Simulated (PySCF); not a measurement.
# SOF₂: electronic excitations at several levels of theory

Aim: compute the electronic excitations of SOF₂ (`O=S(F)F`) at several levels, and see how far they spread and what each costs.

Computed with PySCF 2.14.0, with density-fitted response routines of our own, on a single molecule in the gas phase. Atoms count from 0, in the outputs and in this text.

**Measured values to compare with.**

NIST CCCBDB Release 22 (SRD 101), experimental polarizabilities reports, for the gas: polarisability 3.927 Å³.

The results are compared with them further down.

## 1. Starting geometry

4 atoms, charge 0, multiplicity 1; geometry from: MMFF94s.

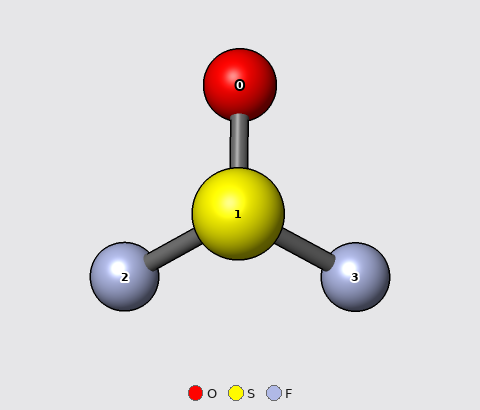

The starting geometry (oxygen red, sulfur yellow, fluorine light blue), atoms numbered; sticks join atoms by distance.

## 2. Geometry optimisation at PBE0-D3(BJ)/def2-SVP

The job: settings as JSON, then the geometry in Å.

```
{"job": {"xc": "PBE0", "basis": "def2-SVP", "d3": "d3bj", "grid": 1, "kind": "geom"}, "charge": 0, "multiplicity": 1}
O      1.306439    -0.150753    -0.308012
S      0.085717     0.008634     0.548980
F     -0.565925     1.279331    -0.159809
F     -0.826231    -1.137212    -0.081160
```

Standard output:

```text
step   0  E = -672.29192364  max force = 0.082467
step   1  E = -672.29554848  max force = 0.061948
step   2  E = -672.30199315  max force = 0.020454
step   3  E = -672.30351766  max force = 0.004864
step   4  E = -672.30382625  max force = 0.001647
step   5  E = -672.30383236  max force = 0.000690
step   6  E = -672.30383377  max force = 0.000214
optimisation converged
```

Wall time 5.8 s (1 thread, shared host).

Relaxation path:

| step | energy from step 0 (eV) | largest force component (eV/Å) |
| --- | --- | --- |
| 0 | 0.0000 | 4.2406 |
| 1 | -0.0986 | 3.1855 |
| 2 | -0.2740 | 1.0518 |
| 3 | -0.3155 | 0.2501 |
| 4 | -0.3239 | 0.0847 |
| 5 | -0.3241 | 0.0355 |
| 6 | -0.3241 | 0.0110 |

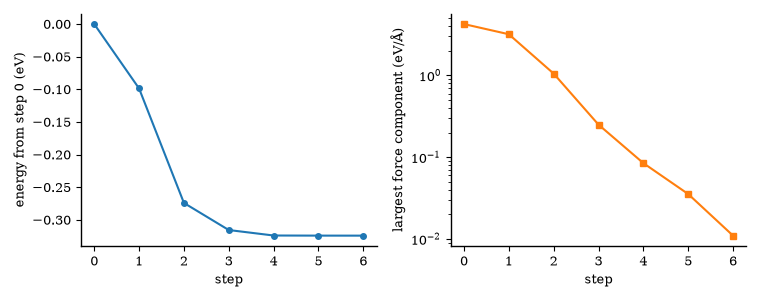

Energy and largest force along the relaxation.

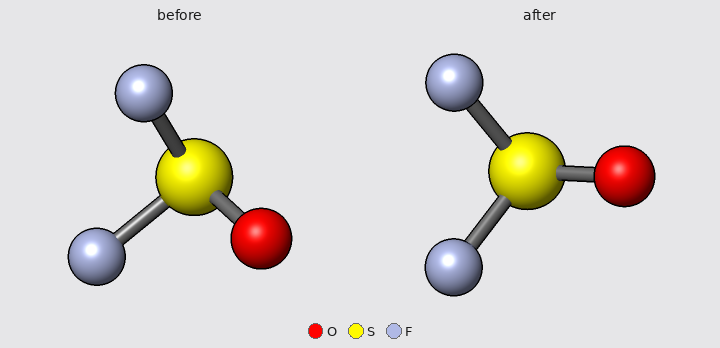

Before and after, at one scale.

Close pairs (by a distance rule), those that changed most:

| bond | before (Å) | after (Å) | change (Å) |
| --- | --- | --- | --- |
| O0–S1 | 1.500 | 1.437 | -0.063 |
| S1–F3 | 1.594 | 1.617 | +0.022 |
| S1–F2 | 1.594 | 1.616 | +0.022 |

The end geometry stands in the next job.

| at the end point | value |
| --- | --- |
| point group (found at 0.08 Å tolerance) | Cs |
| rotational constants (GHz, main isotopes) | 8.297, 8.061, 4.780 |
| dipole moment (D) | 1.85 |

## 3. TDDFT and polarisability: PBE0/aug-cc-pVDZ

The job: settings as JSON, then the geometry in Å.

```
{"job": {"kind": "uv", "xc": "PBE0", "basis": "aug-cc-pVDZ"}, "charge": 0, "multiplicity": 1}
O      1.263712    -0.563775     0.239551
S      0.055965     0.172683     0.490616
F     -0.150401     1.169473    -0.764889
F     -1.169277    -0.778381     0.034720
```

Level: TDDFT PBE0/aug-cc-pVDZ, vertical, gas phase, core orbitals frozen in the response.

Standard output:

```text
coarse grid: 4888 points
cycle   1  E = -672.5180689491  dE =  8.975e-01  |g| = 9.528e-01  |ddm| = 3.554e+00
cycle   2  E = -671.8739630024  dE =  6.441e-01  |g| = 2.031e+00  |ddm| = 3.671e+00
cycle   3  E = -672.6652081225  dE = -7.912e-01  |g| = 3.956e-01  |ddm| = 2.576e+00
cycle   4  E = -672.6934097293  dE = -2.820e-02  |g| = 8.031e-02  |ddm| = 4.796e-01
cycle   5  E = -672.6944750670  dE = -1.065e-03  |g| = 1.442e-02  |ddm| = 9.774e-02
cycle   6  E = -672.6945159855  dE = -4.092e-05  |g| = 2.452e-03  |ddm| = 1.770e-02
cycle   7  E = -672.6945174435  dE = -1.458e-06  |g| = 4.167e-04  |ddm| = 5.272e-03
final grid: 46168 points
cycle   8  E = -672.6982208255  dE = -1.247e-05  |g| = 3.191e-03  |ddm| = 3.478e-02
cycle   9  E = -672.6982177140  dE =  3.112e-06  |g| = 5.138e-03  |ddm| = 1.006e-02
cycle  10  E = -672.6982224478  dE = -4.734e-06  |g| = 1.327e-03  |ddm| = 6.449e-03
cycle  11  E = -672.6982227940  dE = -3.462e-07  |g| = 6.996e-05  |ddm| = 1.877e-03
cycle  12  E = -672.6982227945  dE = -4.657e-10  |g| = 5.526e-05  |ddm| = 1.366e-04
cycle  13  E = -672.6982227950  dE = -5.252e-10  |g| = 1.245e-05  |ddm| = 7.633e-05
converged SCF energy = -672.6982227950

Static polarisability (au): isotropic 26.421, principal 22.141 26.610 30.511

Singlet excitations
state   eV       nm        f      main configurations
  1   6.4417    192.5   0.02948   H->L 0.95
  2   7.5721    163.7   0.00959   H->L+1 0.55, H-1->L 0.44
  3   8.2939    149.5   0.01215   H-2->L 0.93
  4   8.6017    144.1   0.00029   H-1->L+1 0.95
  5   8.7174    142.2   0.12384   H-1->L 0.41, H->L+1 0.36, H-2->L+1 0.08
  6   9.0924    136.4   0.07247   H->L+2 0.91
  7   9.2896    133.5   0.00799   H-3->L 0.89
  8   9.4685    130.9   0.03044   H->L+3 0.89, H-2->L+1 0.09
  9   9.6181    128.9   0.05876   H-2->L+1 0.56, H-4->L 0.25
 10  10.0847    122.9   0.01637   H-4->L 0.67, H-2->L+1 0.17

Triplet excitations (Tamm-Dancoff, eV): 5.2670 6.3722 6.5781 7.4918
```

Run time: 3.4 s. Hardware: 1 thread, shared host.

Frontier orbitals and where they lie:

| orbital | eV | atoms |
| --- | --- | --- |
| HOMO−3 | -12.87 | F3 48 %, F2 47 % |
| HOMO−2 | -11.89 | O0 42 %, F3 20 %, F2 20 % |
| HOMO−1 | -11.12 | O0 66 %, F3 12 %, F2 12 % |
| HOMO | -9.84 | O0 47 %, S1 32 %, F3 11 % |
| LUMO | -1.67 | S1 62 %, O0 18 %, F3 10 % |
| LUMO+1 | -0.53 | S1 61 %, F2 13 %, F3 13 % |
| LUMO+2 | 0.76 | S1 68 %, O0 14 %, F2 9 % |

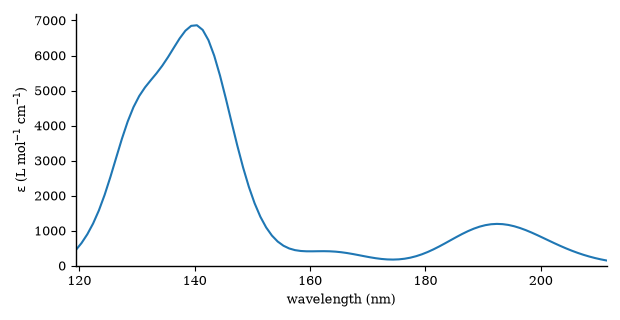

Absorption spectrum: each of the 10 states is a Gaussian band of 0.4 eV half-width at 1/e. Beyond the last state computed it falls off for lack of states.

Further results of this job:

| property | computed | measured |
| --- | --- | --- |
| dipole moment (D) | 1.75 | – |
| polarisability (Å³) | 3.92 | 3.93 |
| HOMO–LUMO gap (eV) | 8.18 | – |
| −ε(HOMO) (eV) | 9.84 | – |

Measured: gas; NIST CCCBDB Release 22 (SRD 101), experimental polarizabilities.

## 4. Ultraviolet spectrum: PBE0/aug-cc-pVTZ

The job: settings as JSON, then the geometry in Å.

```
{"job": {"kind": "uv", "xc": "PBE0", "basis": "aug-cc-pVTZ"}, "charge": 0, "multiplicity": 1}
O      1.263712    -0.563775     0.239551
S      0.055965     0.172683     0.490616
F     -0.150401     1.169473    -0.764889
F     -1.169277    -0.778381     0.034720
```

Method: TDDFT PBE0/aug-cc-pVTZ, vertical, gas phase, core orbitals frozen in the response.

Standard output:

```text
coarse grid: 4888 points
cycle   1  E = -672.6226849966  dE =  8.646e-01  |g| = 1.021e+00  |ddm| = 3.161e+00
cycle   2  E = -671.9453838411  dE =  6.773e-01  |g| = 2.157e+00  |ddm| = 2.759e+00
cycle   3  E = -672.7797791808  dE = -8.344e-01  |g| = 3.887e-01  |ddm| = 2.008e+00
cycle   4  E = -672.8048521021  dE = -2.507e-02  |g| = 9.028e-02  |ddm| = 4.287e-01
cycle   5  E = -672.8060334251  dE = -1.181e-03  |g| = 1.491e-02  |ddm| = 9.608e-02
cycle   6  E = -672.8060755409  dE = -4.212e-05  |g| = 3.385e-03  |ddm| = 1.364e-02
cycle   7  E = -672.8060779438  dE = -2.403e-06  |g| = 5.643e-04  |ddm| = 4.599e-03
final grid: 46168 points
cycle   8  E = -672.8101199039  dE = -2.721e-05  |g| = 5.091e-03  |ddm| = 4.002e-02
cycle   9  E = -672.8101126321  dE =  7.272e-06  |g| = 7.995e-03  |ddm| = 1.245e-02
cycle  10  E = -672.8101229741  dE = -1.034e-05  |g| = 2.107e-03  |ddm| = 9.151e-03
cycle  11  E = -672.8101237626  dE = -7.885e-07  |g| = 1.633e-04  |ddm| = 1.983e-03
cycle  12  E = -672.8101237660  dE = -3.368e-09  |g| = 1.025e-04  |ddm| = 2.095e-04
cycle  13  E = -672.8101237675  dE = -1.511e-09  |g| = 2.027e-05  |ddm| = 1.046e-04
cycle  14  E = -672.8101237675  dE = -5.957e-11  |g| = 5.559e-06  |ddm| = 2.243e-05
converged SCF energy = -672.8101237675

Static polarisability (au): isotropic 26.927, principal 22.861 27.130 30.788

Singlet excitations
state   eV       nm        f      main configurations
  1   6.4791    191.4   0.02857   H->L 0.95
  2   7.6114    162.9   0.00825   H->L+1 0.53, H-1->L 0.45
  3   8.3081    149.2   0.01257   H-2->L 0.93
  4   8.6584    143.2   0.00136   H-1->L+1 0.95
  5   8.7314    142.0   0.12291   H-1->L 0.41, H->L+1 0.38
  6   9.0953    136.3   0.07735   H->L+3 0.90
  7   9.3472    132.6   0.03058   H->L+2 0.88
  8   9.3712    132.3   0.01359   H-3->L 0.81, H-2->L+1 0.10
  9   9.6632    128.3   0.04440   H-2->L+1 0.68, H-4->L 0.15
 10  10.0923    122.9   0.00627   H-4->L 0.73, H-2->L+1 0.11

Triplet excitations (Tamm-Dancoff, eV): 5.2762 6.4180 6.5936 7.5209
```

It took 9 s on 1 thread, shared host.

Key values: HOMO -9.87 eV, LUMO -1.64 eV; lowest singlet 6.48 eV.

## 5. Ultraviolet spectrum: PBE0/def2-TZVPD

The job: settings as JSON, then the geometry in Å.

```
{"job": {"kind": "uv", "xc": "PBE0", "basis": "def2-TZVPD"}, "charge": 0, "multiplicity": 1}
O      1.263712    -0.563775     0.239551
S      0.055965     0.172683     0.490616
F     -0.150401     1.169473    -0.764889
F     -1.169277    -0.778381     0.034720
```

Level: TDDFT PBE0/def2-TZVPD, vertical, gas phase, core orbitals frozen in the response.

Standard output:

```text
coarse grid: 4888 points
cycle   1  E = -672.6371330513  dE =  8.505e-01  |g| = 1.027e+00  |ddm| = 1.774e+00
cycle   2  E = -671.9472181070  dE =  6.899e-01  |g| = 2.185e+00  |ddm| = 1.654e+00
cycle   3  E = -672.7968104096  dE = -8.496e-01  |g| = 3.649e-01  |ddm| = 1.212e+00
cycle   4  E = -672.8185601868  dE = -2.175e-02  |g| = 1.015e-01  |ddm| = 2.163e-01
cycle   5  E = -672.8201210520  dE = -1.561e-03  |g| = 1.468e-02  |ddm| = 5.678e-02
cycle   6  E = -672.8201608242  dE = -3.977e-05  |g| = 3.179e-03  |ddm| = 8.763e-03
cycle   7  E = -672.8201629743  dE = -2.150e-06  |g| = 5.871e-04  |ddm| = 2.926e-03
final grid: 46168 points
cycle   8  E = -672.8301149389  dE = -2.456e-05  |g| = 5.894e-03  |ddm| = 1.977e-02
cycle   9  E = -672.8301032937  dE =  1.165e-05  |g| = 9.769e-03  |ddm| = 7.234e-03
cycle  10  E = -672.8301189661  dE = -1.567e-05  |g| = 2.112e-03  |ddm| = 5.429e-03
cycle  11  E = -672.8301197100  dE = -7.439e-07  |g| = 3.665e-04  |ddm| = 1.326e-03
cycle  12  E = -672.8301197298  dE = -1.981e-08  |g| = 1.212e-04  |ddm| = 2.122e-04
cycle  13  E = -672.8301197322  dE = -2.332e-09  |g| = 1.387e-05  |ddm| = 5.659e-05
cycle  14  E = -672.8301197322  dE = -3.001e-11  |g| = 5.302e-06  |ddm| = 1.186e-05
converged SCF energy = -672.8301197322

Static polarisability (au): isotropic 27.062, principal 23.126 27.258 30.803

Singlet excitations
state   eV       nm        f      main configurations
  1   6.4854    191.2   0.02810   H->L 0.95
  2   7.6178    162.8   0.00838   H->L+1 0.54, H-1->L 0.44
  3   8.3018    149.3   0.01256   H-2->L 0.92
  4   8.6650    143.1   0.00307   H-1->L+1 0.93
  5   8.7017    142.5   0.12082   H-1->L 0.42, H->L+1 0.38
  6   9.0693    136.7   0.07914   H->L+3 0.81
  7   9.2827    133.6   0.03612   H->L+2 0.90
  8   9.3781    132.2   0.00440   H-3->L 0.87, H-2->L+1 0.10
  9   9.6592    128.4   0.04181   H-2->L+1 0.71, H-4->L 0.11, H-3->L 0.09
 10   9.9954    124.0   0.01859   H->L+4 0.96

Triplet excitations (Tamm-Dancoff, eV): 5.2576 6.4059 6.5795 7.5103
```

It took 7.5 s on 1 thread, shared host.

This run: HOMO -9.88 eV, LUMO -1.66 eV; lowest singlet 6.49 eV.

## 6. Excited states and response: PBE0/6-31+G*

The job: settings as JSON, then the geometry in Å.

```
{"job": {"kind": "uv", "xc": "PBE0", "basis": "6-31+G*"}, "charge": 0, "multiplicity": 1}
O      1.263712    -0.563775     0.239551
S      0.055965     0.172683     0.490616
F     -0.150401     1.169473    -0.764889
F     -1.169277    -0.778381     0.034720
```

Level: TDDFT PBE0/6-31+G*, vertical, gas phase, core orbitals frozen in the response.

Standard output:

```text
coarse grid: 4888 points
cycle   1  E = -672.4925762857  dE =  8.829e-01  |g| = 9.334e-01  |ddm| = 2.817e+00
cycle   2  E = -671.8559028019  dE =  6.367e-01  |g| = 2.006e+00  |ddm| = 2.625e+00
cycle   3  E = -672.6356188708  dE = -7.797e-01  |g| = 3.974e-01  |ddm| = 2.104e+00
cycle   4  E = -672.6641788816  dE = -2.856e-02  |g| = 7.936e-02  |ddm| = 3.800e-01
cycle   5  E = -672.6652147832  dE = -1.036e-03  |g| = 1.353e-02  |ddm| = 6.631e-02
cycle   6  E = -672.6652517092  dE = -3.693e-05  |g| = 2.356e-03  |ddm| = 1.495e-02
cycle   7  E = -672.6652530682  dE = -1.359e-06  |g| = 3.827e-04  |ddm| = 3.696e-03
final grid: 46168 points
cycle   8  E = -672.6494490035  dE = -1.144e-05  |g| = 2.983e-03  |ddm| = 2.218e-02
cycle   9  E = -672.6494473687  dE =  1.635e-06  |g| = 4.220e-03  |ddm| = 6.437e-03
cycle  10  E = -672.6494504194  dE = -3.051e-06  |g| = 1.409e-03  |ddm| = 4.647e-03
cycle  11  E = -672.6494508140  dE = -3.945e-07  |g| = 1.337e-04  |ddm| = 1.331e-03
cycle  12  E = -672.6494508160  dE = -2.027e-09  |g| = 8.482e-05  |ddm| = 1.611e-04
cycle  13  E = -672.6494508173  dE = -1.274e-09  |g| = 6.358e-06  |ddm| = 6.328e-05
cycle  14  E = -672.6494508173  dE = -1.251e-11  |g| = 3.283e-06  |ddm| = 1.192e-05
converged SCF energy = -672.6494508173

Static polarisability (au): isotropic 24.425, principal 19.647 24.318 29.311

Singlet excitations
state   eV       nm        f      main configurations
  1   6.4312    192.8   0.03160   H->L 0.95
  2   7.5593    164.0   0.00974   H->L+1 0.54, H-1->L 0.44
  3   8.2588    150.1   0.01264   H-2->L 0.92
  4   8.5764    144.6   0.00086   H-1->L+1 0.95
  5   8.7456    141.8   0.13192   H-1->L 0.39, H->L+1 0.36, H-2->L+1 0.08
  6   9.1168    136.0   0.06178   H->L+3 0.72, H->L+2 0.15
  7   9.2587    133.9   0.01068   H-3->L 0.82
  8   9.3916    132.0   0.04821   H->L+2 0.74, H->L+3 0.17
  9   9.5850    129.4   0.05335   H-2->L+1 0.56, H-4->L 0.27
 10  10.0397    123.5   0.02024   H-4->L 0.64, H-2->L+1 0.18

Triplet excitations (Tamm-Dancoff, eV): 5.2571 6.3507 6.5412 7.4665
```

Run time: 2.7 s. Hardware: 1 thread, shared host.

This run: HOMO -9.94 eV, LUMO -1.78 eV; lowest singlet 6.43 eV.

## 7. Side by side: electronic excitations

Excitations and ground-state properties, with basis size and wall time:

| run | lowest singlet (eV) | brightest (eV) | f | gap (eV) | α (Å³) | μ (D) | functions | time |
| --- | --- | --- | --- | --- | --- | --- | --- | --- |
| PBE0/aug-cc-pVDZ | 6.44 | 8.72 | 0.124 | 8.18 | 3.92 | 1.75 | 96 | 3.4 s |
| PBE0/aug-cc-pVTZ | 6.48 | 8.73 | 0.123 | 8.22 | 3.99 | 1.72 | 188 | 9 s |
| PBE0/def2-TZVPD | 6.49 | 8.70 | 0.121 | 8.23 | 4.01 | 1.68 | 166 | 7.5 s |
| PBE0/6-31+G* | 6.43 | 8.75 | 0.132 | 8.16 | 3.62 | 1.90 | 76 | 2.7 s |

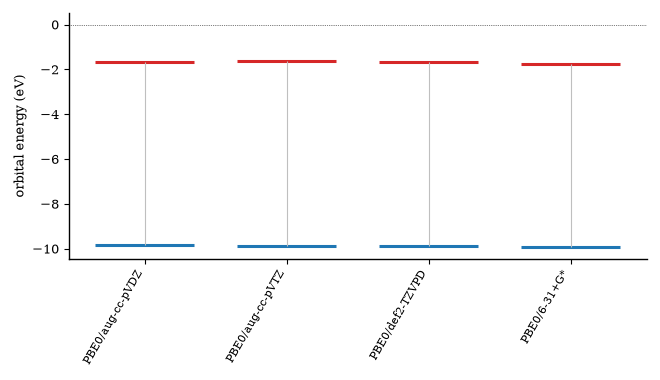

HOMO (blue) and LUMO (red) run by run.

Measured polarisability: 3.93 Å³ (gas; NIST CCCBDB Release 22 (SRD 101), experimental polarizabilities).

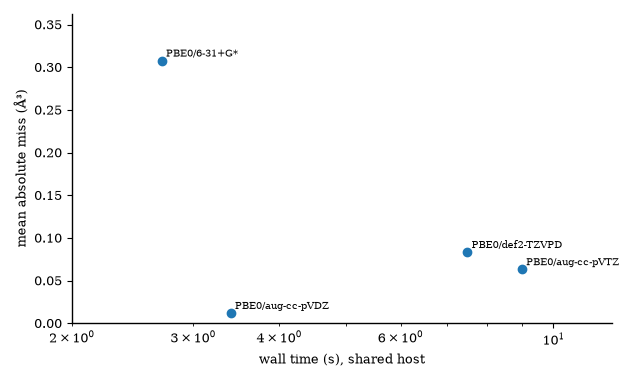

Cost against miss for the measured polarisability.

## 8. Outcome

| quantity | value |
| --- | --- |
| point group | Cs |
| rotational constants (main isotopes) | 8.30, 8.06, 4.78 GHz |
| lowest singlet (PBE0/aug-cc-pVDZ) | 6.44 eV (192 nm), f = 0.029 |
| brightest single state of those computed | state 5, 8.72 eV, f = 0.124 |
| lowest triplet | 5.27 eV |
| range of the lowest singlet | 6.43 to 6.49 eV |

Single values in the summary come from the first run of each kind that ended normally (PBE0/aug-cc-pVDZ), which need not be the best level. The optimisation took 6 steps and gained 0.324 eV; among the close pairs (by a distance rule), O0–S1 changed most, from 1.500 to 1.437 Å. No frequency check was run at this level, so the end point may be a saddle. The lowest singlet, at 6.44 eV, is HOMO→LUMO 0.95 and is weak; of the 10 states computed, the strongest absorption comes from state 5 at 8.72 eV. The lowest triplet lies 1.17 eV below the lowest singlet (triplets in Tamm-Dancoff, singlets in full TDDFT). The polarisability is 0 % below the measured 3.93 Å³. The lowest singlet runs from 6.43 eV (PBE0/6-31+G*) to 6.49 eV (PBE0/def2-TZVPD), while the orbital gap spans 8.16 to 8.23 eV. The lowest state need not be the same one in every run. For the measured polarisability, PBE0/aug-cc-pVDZ misses least (0.01 Å³, 3.4 s) and PBE0/6-31+G* most (0.31 Å³, 2.7 s). One molecule ranks no method: errors cancel, and vibration and temperature are missing from all runs.
